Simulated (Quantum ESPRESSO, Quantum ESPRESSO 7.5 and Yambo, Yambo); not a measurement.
**LiTaO3 (R3c): Bethe-Salpeter spectra with Yambo**

Wanted: excitons and ε₂ of LiTaO3 (R3c), with cost.

Method: LDA and many-body steps on it, plane waves, in Quantum ESPRESSO 7.5 and Yambo 5.3.0.

**1. The structure**

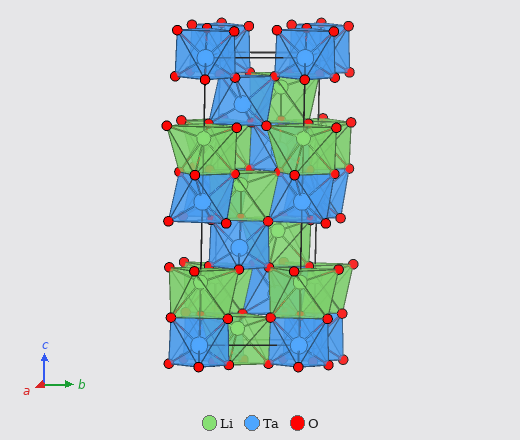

The starting structure, seen slightly off an axis (lithium green, tantalum blue, oxygen red). This picture shows the conventional cell, with its axes. Some periodic images of atoms are drawn too.

The cell and positions come from the Crystallography Open Database and are kept as given unless a step says otherwise. Spin-orbit coupling is left out unless a step names it.

**2. Empty states on the mesh, 4×4×4 mesh, 189 bands**

This step: Quantum ESPRESSO 7.5; DFT, LDA, plane waves, norm-conserving pseudopotentials.

The sums over transitions need many empty states on a uniform mesh; this step solves for them.

pw.in

```
&control
  calculation = 'nscf'
  prefix = 'x'
  outdir = 'o'
  pseudo_dir = 'pseudo'
/
&system
  ibrav = 0
  nat = 10
  ntyp = 3
  ecutwfc = 72.0
  nbnd = 189
  force_symmorphic = .true.
/
&electrons
  conv_thr = 1e-9
  electron_maxstep = 80
  diago_full_acc = .true.
  diago_thr_init = 5e-6
/
ATOMIC_SPECIES
  Li 6.94 Li.upf
  Ta 180.95 Ta.upf
  O 15.999 O.upf
CELL_PARAMETERS angstrom
  2.5770000000 1.4878316437 4.5943333333
  -2.5770000000 1.4878316437 4.5943333333
  -0.0000000000 -2.9756632874 4.5943333333
ATOMIC_POSITIONS crystal
  Li 0.2808000000 0.2808000000 0.2808000000
  Li 0.7808000000 0.7808000000 0.7808000000
  Ta 0.0009000000 0.0009000000 0.0009000000
  Ta 0.5009000000 0.5009000000 0.5009000000
  O 0.1192700000 0.3637000000 0.7264300000
  O 0.7264300000 0.1192700000 0.3637000000
  O 0.3637000000 0.7264300000 0.1192700000
  O 0.2264300000 0.8637000000 0.6192700000
  O 0.8637000000 0.6192700000 0.2264300000
  O 0.6192700000 0.2264300000 0.8637000000
K_POINTS automatic
  4 4 4 0 0 0
```

On the command line:

```bash
$ OMP_NUM_THREADS=1 mpirun -n 4 pw.x -nk 4 -in pw.in > pw.out
```

The program printed:

```text
Program PWSCF v.7.5 starts

     This program is part of the open-source Quantum ESPRESSO suite
     for quantum simulation of materials; please cite
         "P. Giannozzi et al., J. Phys.:Condens. Matter 21 395502 (2009);
         "P. Giannozzi et al., J. Phys.:Condens. Matter 29 465901 (2017);
         "P. Giannozzi et al., J. Chem. Phys. 152 154105 (2020);
     in publications or presentations arising from this work. More details at

     Atomic positions and unit cell read from directory:
     o/x.save/

     Message from routine setup:
[...]
33.6949  33.6949  34.4207  34.4207  35.0821  35.0821  36.6815  36.6815
     [... 12 further rows ...]
    71.5855  71.5855  72.2561  72.2561  72.5931  72.5931  73.2495  73.2495
    74.0018  74.0018  74.3330  74.3330  75.3440

          k =-0.2655-0.1533 0.1986 (  7351 PWs)   bands (ev):

     [... further k-points ...]

     highest occupied, lowest unoccupied level (ev):     7.1769   10.9939

     XML data file, pseudopotentials, collected wavefunctions

=------------------------------------------------------------------------------=
   JOB DONE.
=------------------------------------------------------------------------------=
```

Run time: 66 s. Hardware: 4 MPI ranks of Arm Neoverse V1, shared host; peak memory 0.76 GiB; 4.4 min of CPU time.

This step gave:

- gap: 3.817 eV
- k of the valence top: 0, 0, 0
- k of the conduction bottom: 0, 0, 0
- least direct gap: 3.817 eV
- k points computed: 14
- lowest point of the top converged band, above the valence top: 67.3366 eV

On this mesh the gap is 3.817 eV.

The density comes from a self-consistent run that is not shown.

**3. Conversion and set-up**

This step: Yambo 5.3.0; conversion and set-up on LDA, plane waves, norm-conserving pseudopotentials.

The states are converted to the many-body program's format and the q mesh is built.

On the command line:

```bash
$ (cd o/x.save; p2y > p2y.log; mv SAVE ../..); yambo > setup.log
```

The program printed:

```text
 Yambo, version 5.3.0

 [02] CORE Variables Setup
 =========================

  [02.01] Unit cells
  ==================

  Cell kind             :  Unknown
  Atoms in the cell     :  Li  Ta  O
  number of Li atoms    :  2
  number of Ta atoms    :  2
  number of O  atoms    :   6

  List of atomic masses
  Mass of Li    :  6.940000
  Mass of Ta    :  180.9500
  Mass of O     :  15.99900

  List of atomic coordinates    : [cc]
  Li1       : -0.12442E-16  0.13452E-15   7.3137      order 1
  Li2       :  0.25789E-15 -0.17763E-15   20.337      order 2
[...]
Q [ 1]         [rlu]:  0.000000  0.000000  0.000000
 Q [ 2]         [rlu]: -0.10058E-16 -0.10058E-16  0.25000
 Q [ 3]         [rlu]:  0.20117E-16  0.20117E-16 -0.50000
[...]
Q [ 8]         [rlu]:  0.250000  0.250000  0.250000
 Q [ 9]         [rlu]:  0.250000  0.250000  0.500000
 Q [10]         [rlu]:  0.250000  0.250000 -0.250000
 Q [11]         [rlu]:  0.250000  0.500000  0.500000
 Q [12]         [rlu]:  0.250000  0.500000  0.750000
 Q [13]         [rlu]: -0.500000 -0.500000 -0.500000
 Q [14]         [rlu]: -0.25000      0.23868E-16 -0.50000

  [03.01] X indexes
  =================

   [03.01.01] Sigma indexes
   ========================

 [06] Game Over & Game summary
```

Hardware: 1 MPI rank.

**4. Screening and self-energy, 4×4×4 mesh, 189 bands, screening to 122.5 eV**

Now the one-shot GW correction: screening in the RPA, then the self-energy of the levels asked for.

This step: G0W0 on LDA, plane waves, norm-conserving pseudopotentials.

gw1.in

```
HF_and_locXC
gw0
dyson
ppa
em1d
rim_cut
RandQpts= 1000000
RandGvec= 1 RL
EXXRLvcs= 72 Ry
VXCRLvcs= 288 Ry
Chimod= "HARTREE"
% BndsRnXp
 1 | 189 |
%
NGsBlkXp= 9 Ry
% LongDrXp
 1 | 1 | 1 |
%
% GbndRnge
 1 | 189 |
%
DysSolver= "n"
ExtendOut
PPAPntXp= 27.21138 eV
% QPkrange
 1 | 1 | 33 | 36 |
%
```

On the command line:

```bash
$ OMP_NUM_THREADS=2 mpirun -n 2 yambo -F gw1.in -J gw1 -C gw1 > gw1.log
```

The program printed:

```text
 Yambo, version 5.3.0

 [02] CORE Variables Setup
 =========================

  [... cell, symmetries and grids as in the set-up ...]

  [02.05] Energies & Occupations
  ==============================

  [X] === General ===
  [X] Electronic Temperature                        :  0.000000  0.000000 [eV K]
  [X] Bosonic    Temperature                        :  0.000000  0.000000 [eV K]
  [X] Finite Temperature mode                       : no
  [X] El. density                                   :  0.64338E+24 [cm-3]
[...]
Sc/G damping                                     :  0.100000 ev
   Sc bands terminator                              : no
   Sx RL components                                 :   7337

   QP @ state[ 1 ] K range                          :  1  1
   QP @ state[ 1 ] b range                          :   33   36
   GF energies kind                                 : Slater exchange(X)+Perdew & Wang(C)
   GF WF`s kind                                     : Slater exchange(X)+Perdew & Wang(C)
   Xs energies kind                                 : Slater exchange(X)+Perdew & Wang(C)
   Xs WF`s kind                                     : Slater exchange(X)+Perdew & Wang(C)

 [11] Game Over & Game summary
```

Numbers from this step:

```yaml
g0w0_gap_on_the_points_computed: 5.757 eV
starting_gap_on_the_mesh: 3.817 eV
k_of_the_valence_top: 0, 0, 0
k_of_the_conduction_bottom: 0, 0, 0
least_direct_g0w0_gap_on_the_computed_points: 5.757 eV
```

The gap on the mesh goes from 3.82 eV to 5.76 eV, a correction of +1.94 eV.

The gap opens by 1.940 eV; the next steps shift the empty bands rigidly by 1.940 eV.

**5. Excitons**

Light makes an electron and a hole together. The Bethe-Salpeter equation adds their screened attraction and their exchange, in a window of bands around the gap.

This step: Bethe-Salpeter equation on LDA with a scissors shift, plane waves, norm-conserving pseudopotentials.

bse3.in

```
optics
bss
bse
em1s
dipoles
rim_cut
RandQpts= 1000000
RandGvec= 1 RL
Chimod= "HARTREE"
BSKmod= "SEX"
BSEmod= "resonant"
BSSmod= "d"
BSENGexx= 30 Ry
BSENGBlk= 6 Ry
% BSEQptR
 1 | 1 |
%
% BSEBands
 24 | 43 |
%
% BEnRange
 0 | 11 | eV
%
% BDmRange
 0.1 | 0.1 | eV
%
BEnSteps= 111
% BLongDir
 1 | 0 | 0 |
%
% BndsRnXs
 1 | 106 |
%
NGsBlkXs= 6 Ry
% LongDrXs
 1 | 1 | 1 |
%
% KfnQP_E
 1.94 | 1.0 | 1.0 |
%
WRbsWF
```

On the command line:

```bash
$ OMP_NUM_THREADS=2 mpirun -n 2 yambo -F bse3.in -J bse3 -C bse3 > bse3.log
```

The program printed:

```text
 Yambo, version 5.3.0

 [02] CORE Variables Setup
 =========================

  [... cell, symmetries and grids as in the set-up ...]

  [02.05] Energies & Occupations
  ==============================

  [X] === General ===
  [X] Electronic Temperature                        :  0.000000  0.000000 [eV K]
  [X] Bosonic    Temperature                        :  0.000000  0.000000 [eV K]
  [X] Finite Temperature mode                       : no
  [X] El. density                                   :  0.64338E+24 [cm-3]
  [X] Fermi Level                                   :  7.176938 [eV]

  [X] === Gaps and Widths ===
  [X] Conduction Band Min                           :  3.816912 [eV]
  [X] Valence Band Max                              :  0.000000 [eV]
  [X] Filled Bands                                  :   34
  [X] Empty Bands                                   :   35  189
  [X] Direct Gap                                    :  3.816912 [eV]
  [X] Direct Gap localized at k                     :  1
  [X] Indirect Gap                                  :  3.816912 [eV]
  [X] Indirect Gap between kpts                     :  1  1
  [X] Last valence band width                       :  0.296142 [eV]
  [X] 1st conduction band width                     :  1.376699 [eV]

 [03] Transferred momenta grid and indexing
 ==========================================

 [BZ sampling] Q-grid is User defined and/or read from the database

 IBZ Q-points                                      :  14
 BZ  Q-points                                      :   64

 K/Q-points units:
 rlu = crystal or reduced units; cc = cartesian coordinates; iku = interal k-units

 Q [ 1]         [rlu]:  0.000000  0.000000  0.000000
 Q [ 2]         [rlu]: -0.10058E-16 -0.10058E-16  0.25000
 Q [ 3]         [rlu]:  0.20117E-16  0.20117E-16 -0.50000
 Q [ 4]         [rlu]:  0.35394E-16  0.25000      0.25000
 Q [ 5]         [rlu]:  0.87154E-16  0.25000      0.50000
 Q [ 6]         [rlu]:  0.64481E-16  0.25000     -0.25000
 Q [ 7]         [rlu]: -0.70789E-16 -0.50000     -0.50000
 Q [ 8]         [rlu]:  0.250000  0.250000  0.250000
 Q [ 9]         [rlu]:  0.250000  0.250000  0.500000
 Q [10]         [rlu]:  0.250000  0.250000 -0.250000
 Q [11]         [rlu]:  0.250000  0.500000  0.500000
 Q [12]         [rlu]:  0.250000  0.500000  0.750000
 Q [13]         [rlu]: -0.500000 -0.500000 -0.500000
 Q [14]         [rlu]: -0.25000      0.23868E-16 -0.50000

  [03.01] X + BSE indexes
  =======================

   [03.01.01] Sigma indexes
   ========================

 [04] Coloumb potential Random Integration (RIM)
 ===============================================

  [04.01] RIM initialization
  ==========================

  * Diagonal components only detected *

  8 x (sBL volume)        :  0.043472 [a.u.]
  sBZ random points       :  1000000
  Points outside the sBZ  :   8000799
  RL volume               :  0.347777 [a.u.]
  Integrated volume       :  0.347742 [a.u.]

  [04.02] RIM integrals
  =====================

  Gamma point sphere radius             :  0.063780 [a.u.]
  Points outside the sphere             :   799533
  [Int_sBZ(q=0) 1/q^2]*(Vol_sBZ)^(-1/3) =:  7.758392
                                 should be <:  7.795600

  Summary of Coulomb integrals for non-metallic bands |Q|[au] RIM/Bare

  Q [1] 0.100000E-4 0.995227 * Q [8] 0.180925 1.043573
  Q [2] 0.195750 1.071605 * Q [4] 0.221877 1.064234
  Q [9] 0.304753 1.024188 * Q [6] 0.322557 1.027528
  Q [11] 0.354413 1.017041 * Q [13] 0.361850 1.012235
  Q [5] 0.369834 1.019843 * Q [14] 0.369834 1.019140
  Q [10] 0.377308 1.019904 * Q [3] 0.391500 1.017298
  Q [7] 0.443754 1.013013 * Q [12] 0.484746 1.009754

 [WARNING] [Xs] User bands 1-106 break level degeneracy

 [WARNING] [BS] User bands 24-43 break level degeneracy

 [05] External/Internal QP corrections
 =====================================

 [QP_apply] Action to be applied: USER defined scissor

  [05.01]  QP corrections report
  ==============================

  [K+QP] === General ===
[...]
[K+QP] Direct Gap                                 :  5.756912 [eV]
  [K+QP] Direct Gap localized at k                  :  1
  [K+QP] Indirect Gap                               :  5.756912 [eV]
  [K+QP] Indirect Gap between kpts                  :  1  1
  [K+QP] Last valence band width                    :  0.296142 [eV]
  [K+QP] 1st conduction band width                  :  1.376699 [eV]

  [coarse-grid] Minimum Bare Gap        [ev]:  3.816912
  [coarse-grid] Minimum Gap Correction  [ev]:  1.940000

  Eqp @ K [ 1]
  -66.82710 -66.82254 -41.43875 -41.43551 -33.49479 -33.49479 -33.45924 -33.38299
  -33.38299 -33.32740 -17.04632 -16.10386 -16.10386 -15.10115 -14.94341 -14.94341
  -4.770568 -4.676648 -4.676648 -4.336328 -4.336328 -4.050611 -2.321227 -2.321227
  -2.143407 -1.296479 -0.756000 -0.659425 -0.659425 -0.467978 -0.467978 -0.362202
  -0.512196E-8   0.00000      5.75691      5.75691      6.10655      7.83987      7.83987      8.38040
    8.81501  10.93958  10.93958  12.14143  13.35647  13.35647  14.36743  14.41841
[...]
Eqp @ K [ 2]
[...]
Eqp @ K [ 3]
[...]
Eqp @ K [ 4]
[...]
Eqp @ K [ 5]
[...]
Eqp @ K [ 6]
[...]
Eqp @ K [ 7]
[...]
Eqp @ K [ 8]
[...]
Eqp @ K [ 9]
[...]
-33.36856 -33.35666 -16.44963 -16.11608 -15.89482 -15.38010 -15.33466 -15.25159
     [... 37 further rows ...]
   18.72777  19.30718  19.84626  20.63315  20.90299  21.50952  22.25285  22.63390
   22.96552  23.60789  23.88731  24.80136  25.66898  26.25897  26.97690  27.95228

 [06] Dipoles
 ============

  [06.01] Setup: observables and procedures
  =========================================

  [WARNING] [x,Vnl] slows the Dipoles computation. To neglect it rename the ns.kb_pp file

  [WARNING] [r,Vnl^pseudo] included in position and velocity dipoles.

  [WARNING] In case H contains other non local terms, these are neglected

 [07] Static Dielectric Matrix
 =============================

 [WR./bse3//ndb.em1s]------------------------------------------------------------
  Brillouin Zone Q/K grids (IBZ/BZ)                :   14   64   14   64
  RL vectors                                       :   8917 [WF]
  Coulomb cutoff potential                         : none
  Electronic Temperature                           :  0.000000 [K]
  Bosonic    Temperature                           :  0.000000 [K]
  Static diel. fun.  energies                      : Slater exchange(X)+Perdew & Wang(C)
  wavefunctions                                    : Slater exchange(X)+Perdew & Wang(C)
  Global Gauge                                     : length
  X matrix size                                    :  181
  X band range                                     :    1  106
  X e/h energy range                               : -1.000000 -1.000000 [eV]
  X Time ordering                                  : T
  X Hxc Kernel                                     : HARTREE
  X Drude frequency                                :  0.000000  0.000000
  X poles                                          :  100.0000 [o/o]
  RL vectors in the sum                            :   8917
  [r,Vnl] included                                 : yes
  Field direction                                  :  0.577350E-5  0.577350E-5  0.577350E-5
  BZ energy Double Grid                            : no
  BZ energy DbGd points                            : 0
  BZ Q point size factor                           : -1.000000
  X Optical Averaged directions                    : none

 [08] Bethe Salpeter Equation driver
 ===================================

  [08.01] Bethe Salpeter Equation @q1
  ===================================

   [08.01.01] Transition pre-analysis @q1
   ======================================

   [08.01.02] Transition Groups build-up @q1
   =========================================

   [BSK] Transition groups (total):  28
   [BSK] Size (resonant):   6336
   [BSK]         (total):   6336
   [BSK] N. of matrices :  1

   [08.01.03] Loading Dipoles @q1
   ==============================

   [08.01.04] Independent Particles properties @q1
   ===============================================

   ==========================================================

   [BSE] Exchange components :  1965
   [BSE] Correlation components :   181   731

    [08.01.05.01] Screened interaction header I/O
    =============================================

    [08.01.05.02] Main kernel loop
    ==============================

    [08.01.05.03] Wave-Function Phases
    ==================================

    [BSE] WF phases found       :  83.51190 [o/o]

   [08.01.06] BSE solver(s) @q1
   ============================

   [08.01.07] Diago Solver @q1
   ===========================

 [11] Game Over & Game summary
```

Hardware: 2 MPI ranks.

This step gave:

```yaml
transitions_in_the_window: 6336
direct_gap_of_the_transition_levels: 5.757 eV
lowest_state: 5.207 eV
first_strong_exciton_over_a_fiftieth_of_the_strongest_listed: 5.253 eV
binding_of_the_lowest_state_below_the_direct_gap: 0.5498 eV
coulomb_term_of_one_mesh_cell: 0.4341 eV
```

The binding is 1.3 times the screened Coulomb term of one mesh cell (0.43 eV), so it is not shown settled.

The lowest state lies at 5.207 eV, 0.550 eV under the direct gap.

Lines within 3 meV are set at the lowest of them, and the highest group, which the list may cut short, is left out; lines within 3 meV are set at the lowest of them, and the highest group, which the list may cut short, is left out. Lines of the exciton spectrum (strongest = 100):

```csv
position (eV),lines merged,"strength, relative"
5.207,1,0.0
5.253,2,2.3
5.272,1,0.0
5.353,2,43
5.395,1,0.0
5.476,3,7.3
5.511,3,15
5.534,1,0.2
5.545,3,100
5.551,2,7.4
```

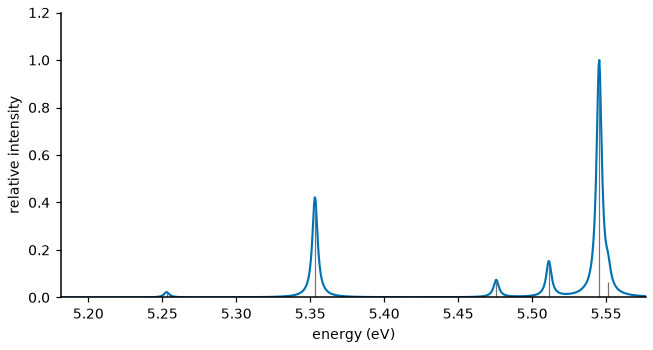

The exciton spectrum, broadened with Lorentzians of width 0.0043 eV; bars mark the lines.

The ε₂ has structure finer than the step of the table below, so its rows give means over 0.5 eV, whole bins alone (the curve runs from 0 to 11 eV). Peaks (eV: height): BSE 5.60: 10.9, 10.30: 6.17; no electron-hole interaction 7.60: 9.47.

Field along x; broadening 0.1 eV; transition window only. Limits: finite bands, cutoff and mesh; no spin-orbit coupling; exciton not shown settled in the k mesh. ε₂ against photon energy; means over each step:

```csv
photon energy (eV),BSE,no electron-hole interaction
0.5,0.0217,0.0167
1.0,0.0258,0.0193
1.5,0.0312,0.0226
2.0,0.0387,0.0269
2.5,0.0495,0.0326
3.0,0.0661,0.0405
3.5,0.0940,0.0520
4.0,0.148,0.0697
4.5,0.285,0.1000
5.0,1.11,0.162
5.5,8.06,0.381
6.0,8.25,2.08
6.5,6.15,6.09
7.0,5.30,7.46
7.5,3.71,8.57
8.0,2.38,7.51
8.5,2.03,4.35
9.0,2.31,2.94
9.5,2.80,2.01
10.0,3.45,1.78
10.5,4.32,1.81
```

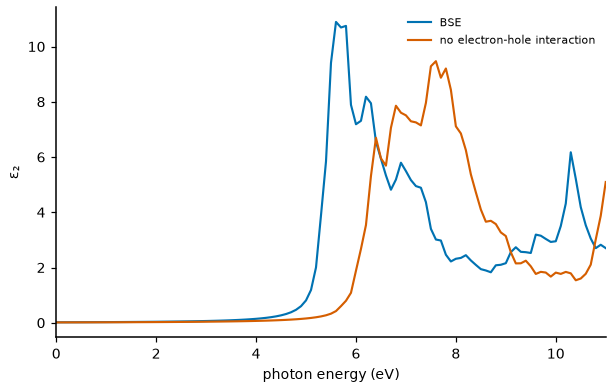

ε₂, plotted against photon energy.

The program warns that the window of bands cuts a degenerate level, which breaks the symmetry of states and spectrum.

(Part 1 of 3 ends here.)

[Paths, hosts, dates, memory and timing lines, banners, echoed tables and standing remarks are left out of the program output.]

[Logs are printed without paths, hosts, clocks, repeated set-up lines and the standing remarks that a program may print on its own settings, such as how far it seeks lower states.]

[Runs of the session that timed out or met a known fault of the program may be left out.]

[Hosts, paths, dates, database ids (printed as entryN), source tags and the programs' standing remarks are cut or masked in the printed files.]
